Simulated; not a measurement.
# C2H8BN: single points with varied inputs

Aim: run C2H8BN under a spread of inputs, and see what each costs and gives.

The runs use an electronic-structure code, Gaussian basis; the settings change from run to run.

**1. The molecule**

The geometry comes from an earlier relaxation with PBE0-D4 in a triple-zeta def2 set; it is a stationary point, not always the lowest conformer.

SMILES `BN(C)C`, 12 atoms, charge 0, spin multiplicity 1.

Atoms are counted from 1 here; the program's logs count them from 0.

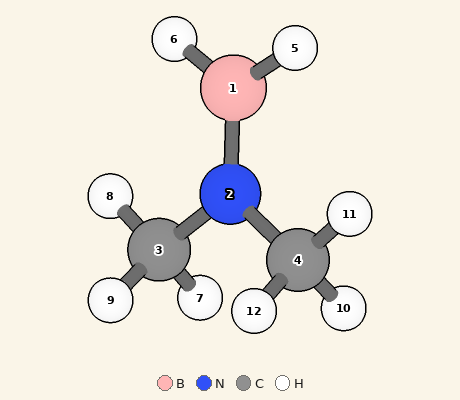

The structure; boron pink, nitrogen blue, carbon grey, hydrogen white; atoms are numbered from 1 in the order of the file.

**2. SPW92/def2-mTZVP**

This run has multiplicity 3, atoms shaken by 0.15 Å, high accuracy.

in.yaml reads:

```yaml
crystal:
  periodic: [false, false, false]
  atoms:
    - {symbol: B, position_ang: [0.045300, 1.787597, -0.170440]}
    - {symbol: N, position_ang: [0.014041, 0.174855, 0.093921]}
    - {symbol: C, position_ang: [-0.572152, -0.723857, 1.113862]}
    - {symbol: C, position_ang: [0.628573, -0.515458, -1.060007]}
    - {symbol: H, position_ang: [0.389203, 2.131127, -0.899196]}
    - {symbol: H, position_ang: [-0.664445, 2.346024, 0.938297]}
    - {symbol: H, position_ang: [-1.411419, -1.604925, 0.784977]}
    - {symbol: H, position_ang: [-1.291030, 0.000063, 1.978867]}
    - {symbol: H, position_ang: [0.196311, -1.562258, 1.535573]}
    - {symbol: H, position_ang: [0.130839, -1.093081, -1.526161]}
    - {symbol: H, position_ang: [1.120264, 0.146879, -1.652573]}
    - {symbol: H, position_ang: [1.662912, -1.368295, -0.788821]}
basis:
  gaussian: {orbitals: def2-mTZVP}
magnetization: {spin_polarized: true, initial_magnetization: 2}
hamiltonian: {xc: {name: SPW92}}
accuracy: high
```

Launch:

```sh
> dft run in.yaml --threads 2 --pin off --events-out ev --progress --plain --max-ram 32768MiB --backend cpu
```

The program printed:

```text
Functional definition: SPW92
  name "SPW92"
  cite "Dirac, Proc. Camb. Phil. Soc. 26, 376 (1930) doi:10.1017/S0305004100016108"
  cite "Slater, Phys. Rev. 81, 385 (1951) doi:10.1103/PhysRev.81.385"
  cite "Perdew & Wang, Phys. Rev. B 45, 13244 (1992) doi:10.1103/PhysRevB.45.13244"
  exchange = slater_x
  correlation = pw_c
2223 factors; integrals over basis functions are off by at most 3.7e-9 eV
mean field evaluation 1: about -4306.8954 eV, gradient 4.9e1 eV
mean field evaluation 2: about -4275.0362 eV, gradient 8.1e1 eV
mean field evaluation 4: about -4319.9954 eV, gradient 1.0e1 eV
mean field evaluation 8: about -4320.4360 eV, gradient 9.2e-1 eV
mean field evaluation 16: about -4320.4346 eV, gradient 1.7e-3 eV
mean field evaluation 32: about -4316.3330 eV, gradient 1.3e1 eV
mean field evaluation 64: about -4320.3912 eV, gradient 3.7e-1 eV
mean field -4320.43462785 eV, -158.7730440778 hartree, gradient 8.1e-8 eV, S^2 2.004784; 6 other end points of the search recorded, 0 dependent functions left out
reference -4320.43463196 eV, -158.7730442289 hartree; 17, 15 occupied and 83, 85 virtual orbitals, 2223 factors
Total energy: -4320.43463196 eV, -158.7730442289 hartree
```

It took 12 s on 2 threads, shared host.

⟨S²⟩ 2.005.

**3. wPBEh/cc-pVTZ-DK**

Options: unrestricted orbitals, a grid of angular degree 11, high accuracy.

in.yaml reads:

```yaml
crystal:
  periodic: [false, false, false]
  atoms:
    - {symbol: B, position_ang: [-0.114366, 1.570577, 0.019738]}
    - {symbol: N, position_ang: [-0.008455, 0.189964, 0.004947]}
    - {symbol: C, position_ang: [-0.577951, -0.663296, 1.022943]}
    - {symbol: C, position_ang: [0.682693, -0.544609, -1.030148]}
    - {symbol: H, position_ang: [0.388972, 2.200107, -0.866119]}
    - {symbol: H, position_ang: [-0.706384, 2.096967, 0.917973]}
    - {symbol: H, position_ang: [-1.301011, -1.362369, 0.586794]}
    - {symbol: H, position_ang: [-1.083497, -0.057565, 1.772756]}
    - {symbol: H, position_ang: [0.201018, -1.257504, 1.514782]}
    - {symbol: H, position_ang: [0.002411, -1.239317, -1.536473]}
    - {symbol: H, position_ang: [1.089594, 0.147012, -1.765534]}
    - {symbol: H, position_ang: [1.503976, -1.135167, -0.607658]}
basis:
  gaussian: {orbitals: cc-pVTZ-DK, final_grid: {core_spheres: 5, valence_spheres: 4, degree: 11}}
magnetization: {spin_polarized: true, initial_magnetization: 0}
hamiltonian: {xc: {name: wPBEh}}
accuracy: high
```

Launched as before.

The program printed, cut to the lines that bear on the results:

```text
Functional definition: wPBEh
  name "wPBEh"
  cite "Heyd, Scuseria & Ernzerhof, J. Chem. Phys. 118, 8207 (2003) doi:10.1063/1.1564060"
  cite "Krukau, Vydrov, Izmaylov & Scuseria, J. Chem. Phys. 125, 224106 (2006) doi:10.1063/1.2404663"
  cite "Heyd & Scuseria, J. Chem. Phys. 120, 7274 (2004) doi:10.1063/1.1668634"
  cite "Ernzerhof & Perdew, J. Chem. Phys. 109, 3313 (1998) doi:10.1063/1.476928"
  cite "Perdew, Burke & Ernzerhof, Phys. Rev. Lett. 77, 3865 (1996) doi:10.1103/PhysRevLett.77.3865"
  parent pbe
[...]
4272 factors; integrals over basis functions are off by at most 5.1e-9 eV
109 factors; integrals over basis functions are off by at most 1.3e-9 eV
[...]
mean field -4369.59083392 eV, -160.5795013315 hartree, gradient 1.7e-8 eV, S^2 0.000000; 0 other end points of the search recorded, 0 dependent functions left out
reference -4369.59084109 eV, -160.5795015951 hartree; 16, 16 occupied and 216, 216 virtual orbitals, 4272 factors
Total energy: -4369.59084109 eV, -160.5795015951 hartree
Relativity: scalar
```

It took 37 s on 2 threads, shared host; peak memory 1.7 GiB.

⟨S²⟩ 0.000.

**4. B97/def2-SVP**

Changes to in.yaml since step 3:

```diff
@@ -16,5 +16,4 @@
 basis:
-  gaussian: {orbitals: cc-pVTZ-DK, final_grid: {core_spheres: 5, valence_spheres: 4, degree: 11}}
-magnetization: {spin_polarized: true, initial_magnetization: 0}
-hamiltonian: {xc: {name: wPBEh}}
-accuracy: high
+  gaussian: {orbitals: def2-SVP}
+hamiltonian: {xc: {name: B97}}
+output: {forces: true}
```

Same command.

The program printed, cut to the lines that bear on the results:

```text
Functional definition: B97
  name "B97"
  cite "Becke, J. Chem. Phys. 107, 8554 (1997) doi:10.1063/1.475007"
[...]
      + integral(e_c_pw_opposite_spin*poly(b97_u_opposite, cos0, cos1, cos2))
989 factors; integrals over basis functions are off by at most 1.2e-3 eV
[...]
mean field -4366.85084283 eV, -160.4788085161 hartree, gradient 6.1e-5 eV, S^2 0.000000; 0 other end points of the search recorded, 0 dependent functions left out
[...]
reference -4366.85086515 eV, -160.4788093363 hartree; 16, 16 occupied and 80, 80 virtual orbitals, 989 factors
Total energy: -4366.85086515 eV, -160.4788093363 hartree
Atom 0 at    -0.114366     1.570577     0.019738 Å, force    -0.018665     0.244453     0.002590 eV/Å
Atom 1 at    -0.008455     0.189964     0.004947 Å, force     0.012764    -0.170021    -0.002070 eV/Å
Atom 2 at    -0.577951    -0.663296     1.022943 Å, force    -0.000573     0.068997    -0.005117 eV/Å
Atom 3 at     0.682693    -0.544609    -1.030148 Å, force    -0.009189     0.068156     0.007276 eV/Å
Atom 4 at     0.388972     2.200107    -0.866119 Å, force     0.112184     0.182155    -0.201931 eV/Å
Atom 5 at    -0.706384     2.096967     0.917973 Å, force    -0.138257     0.158578     0.205637 eV/Å
Atom 6 at    -1.301011    -1.362369     0.586794 Å, force    -0.245327    -0.246097    -0.107825 eV/Å
Atom 7 at    -1.083497    -0.057565     1.772756 Å, force    -0.180634     0.162156     0.273895 eV/Å
Atom 8 at     0.201018    -1.257504     1.514782 Å, force     0.228628    -0.212830     0.185565 eV/Å
Atom 9 at     0.002411    -1.239317    -1.536473 Å, force    -0.194302    -0.241143    -0.190470 eV/Å
Atom 10 at     1.089594     0.147012    -1.765534 Å, force     0.153485     0.193688    -0.270062 eV/Å
Atom 11 at     1.503976    -1.135167    -0.607658 Å, force     0.279887    -0.208092     0.102513 eV/Å
Dipole moment:     0.034420    -0.449073    -0.004829 e Å
```

Run time: 5 s. Hardware: 2 threads, shared host.

Largest force 0.366 eV/Å, dipole 2.16 D.

**5. BLYP/aug-cc-pVTZ**

This run has a grid of angular degree 23.

Changes to in.yaml since step 4:

```diff
@@ -16,4 +16,4 @@
 basis:
-  gaussian: {orbitals: def2-SVP}
-hamiltonian: {xc: {name: B97}}
+  gaussian: {orbitals: aug-cc-pVTZ, final_grid: {core_spheres: 8, valence_spheres: 7, degree: 23}}
+hamiltonian: {xc: {name: BLYP}}
 output: {forces: true}
```

Launch:

```sh
> dft run in.yaml --threads 2 --pin off --events-out ev --progress --plain --max-ram 32768MiB --backend cuda --devices 0, --max-vram 18GiB
```

The program printed, cut to the lines that bear on the results:

```text
Functional definition: BLYP
  name "BLYP"
  cite "Becke, Phys. Rev. A 38, 3098 (1988) doi:10.1103/PhysRevA.38.3098"
  cite "Lee, Yang & Parr, Phys. Rev. B 37, 785 (1988) doi:10.1103/PhysRevB.37.785"
[...]
1346 factors; their error is unknown
[...]
mean field -4370.67210120 eV, -160.6192371712 hartree, gradient 2.7e-5 eV, S^2 0.000000; 0 other end points of the search recorded, 0 dependent functions left out
[...]
reference -4370.67256707 eV, -160.6192542916 hartree; 16, 16 occupied and 352, 352 virtual orbitals, 1346 factors
Total energy: -4370.67256707 eV, -160.6192542916 hartree
Atom 0 at    -0.114366     1.570577     0.019738 Å, force    -0.045042     0.588620     0.006282 eV/Å
Atom 1 at    -0.008455     0.189964     0.004947 Å, force    -0.020486     0.263826     0.002627 eV/Å
Atom 2 at    -0.577951    -0.663296     1.022943 Å, force    -0.237553    -0.291048     0.418915 eV/Å
Atom 3 at     0.682693    -0.544609    -1.030148 Å, force     0.279113    -0.242406    -0.424052 eV/Å
Atom 4 at     0.388972     2.200107    -0.866119 Å, force    -0.014321     0.017345     0.021459 eV/Å
Atom 5 at    -0.706384     2.096967     0.917973 Å, force     0.011537     0.019781    -0.020996 eV/Å
Atom 6 at    -1.301011    -1.362369     0.586794 Å, force    -0.115085    -0.123093    -0.037758 eV/Å
Atom 7 at    -1.083497    -0.057565     1.772756 Å, force    -0.071995     0.043359     0.111470 eV/Å
Atom 8 at     0.201018    -1.257504     1.514782 Å, force     0.096227    -0.108192     0.093386 eV/Å
Atom 9 at     0.002411    -1.239317    -1.536473 Å, force    -0.079201    -0.119649    -0.095663 eV/Å
Atom 10 at     1.089594     0.147012    -1.765534 Å, force     0.064325     0.056251    -0.110496 eV/Å
Atom 11 at     1.503976    -1.135167    -0.607658 Å, force     0.132481    -0.104793     0.034826 eV/Å
Dipole moment:     0.032406    -0.422781    -0.004546 e Å
```

Run time: 13 s. Hardware: 1 × H100 (card shared with other runs) with 2 threads, shared host; peak host memory 0.86 GiB.

Largest force 0.590 eV/Å, dipole 2.04 D.

**6. PBE/def2-SVPD**

This run has coordinates scaled by 0.92, a grid of angular degree 23, finite nuclei, high accuracy.

in.yaml reads:

```yaml
crystal:
  periodic: [false, false, false]
  atoms:
    - {symbol: B, position_ang: [-0.105216, 1.444931, 0.018159]}
    - {symbol: N, position_ang: [-0.007778, 0.174767, 0.004551]}
    - {symbol: C, position_ang: [-0.531715, -0.610232, 0.941107]}
    - {symbol: C, position_ang: [0.628078, -0.501040, -0.947736]}
    - {symbol: H, position_ang: [0.357854, 2.024099, -0.796829]}
    - {symbol: H, position_ang: [-0.649874, 1.929210, 0.844535]}
    - {symbol: H, position_ang: [-1.196930, -1.253379, 0.539850]}
    - {symbol: H, position_ang: [-0.996817, -0.052960, 1.630935]}
    - {symbol: H, position_ang: [0.184937, -1.156904, 1.393599]}
    - {symbol: H, position_ang: [0.002218, -1.140172, -1.413555]}
    - {symbol: H, position_ang: [1.002427, 0.135251, -1.624291]}
    - {symbol: H, position_ang: [1.383658, -1.044354, -0.559045]}
basis:
  gaussian: {orbitals: def2-SVPD, final_grid: {core_spheres: 8, valence_spheres: 7, degree: 23}, nuclear_model: gaussian}
hamiltonian: {xc: {name: PBE}}
accuracy: high
```

Launch:

```sh
> dft run in.yaml --threads 2 --pin off --events-out ev --progress --plain --max-ram 32768MiB --backend cpu
```

The program printed:

```text
Functional definition: PBE
  name "PBE"
  cite "Perdew, Burke & Ernzerhof, Phys. Rev. Lett. 77, 3865 (1996) doi:10.1103/PhysRevLett.77.3865"
  parent pbe
  parameter kappa = 0.804
  parameter beta = 0.06672455060314922
  exchange = pbe_x(kappa = kappa, mu = beta*pi^2/3)
  correlation = pbe_c(beta = beta)
2961 factors; integrals over basis functions are off by at most 3.1e-9 eV
mean field evaluation 1: about -4347.2751 eV, gradient 7.0e1 eV
mean field evaluation 2: about -4324.2943 eV, gradient 1.2e2 eV
mean field evaluation 4: about -4359.3238 eV, gradient 7.1e0 eV
mean field evaluation 8: about -4359.4274 eV, gradient 1.1e-1 eV
mean field evaluation 16: about -4359.4274 eV, gradient 2.1e-6 eV
mean field -4359.42740329 eV, -160.2060021448 hartree, gradient 1.9e-8 eV, S^2 0.000000; 0 other end points of the search recorded, 0 dependent functions left out
reference -4359.42740929 eV, -160.2060023656 hartree; 16, 16 occupied and 128, 128 virtual orbitals, 2961 factors
Total energy: -4359.42740929 eV, -160.2060023656 hartree
```

Wall time 9.6 s (2 threads, shared host); peak memory 0.53 GiB.

[end of part 1 of 2]

Hardware used for the timed runs behind this: 2 threads (processor not recorded), plus one NVIDIA H100 GPU for one of the runs. Some GPUs were shared, and the program was a development build.
